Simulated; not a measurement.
# PbF₂: from ε₂ to the dielectric constant ε∞

Fluorocronite (PbF₂) in the cubic space group Fm3̄m, with a = 5.927 Å. The response was computed with PBE and spin–orbit coupling, from independent transitions between the bands, on a mesh of 8 × 8 × 8 k-points, with Gaussian lines of 0.17 eV full width.

All transitions between bands add to the electrons' share of the dielectric constant, ε∞, each weighted by the inverse of its energy.

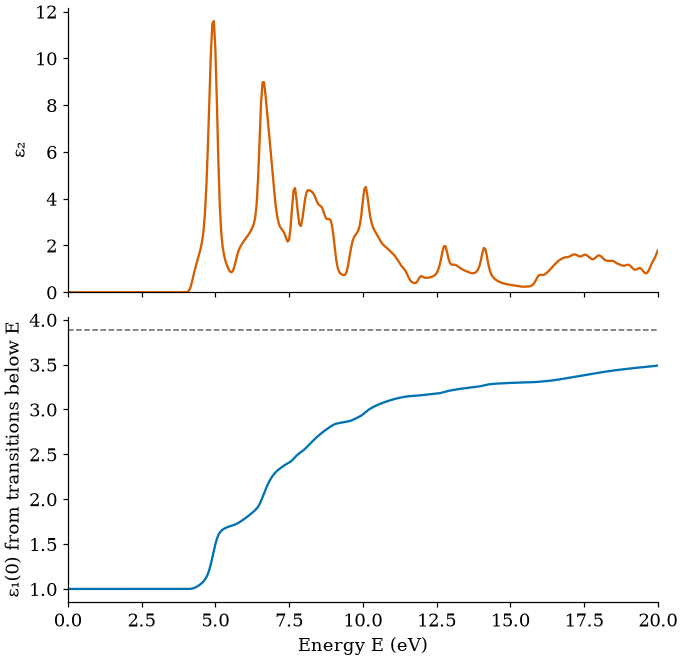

The lower curve adds up the transitions by ε₁(0) = 1 + (2/π) ∫ ε₂(E)/E dE, from zero to the energy on the axis. The dashed line marks where the run's own curve of ε₁ starts, 3.88. Half of what exceeds 1 is reached at 7.6 eV; transitions above 10 eV add 0.94. The integral ends at 3.49; the missing 0.39 belongs to transitions beyond the plot. Weighted with E instead of 1/E, the same integral counts electrons: up to 20 eV it comes to 7.4 electrons for each PbF₂.

Local fields, left out here, as a rule lower ε∞. The attraction between electron and hole is left out; with a gap this wide it binds excitons that shape the first part of a measured spectrum. Since PBE tends to underestimate gaps, a measured ε∞ is probably lower.

Measured cost: 35 s on 4 threads of Intel Xeon Platinum 8259CL at 2.50GHz (Skylake/Cascade Lake), shared host (SCF and optical response, PBE, spin-orbit, PbF2, 3 atoms, k-mesh 7×7×7, cutoff 420 eV, dense mesh 8×8×8).
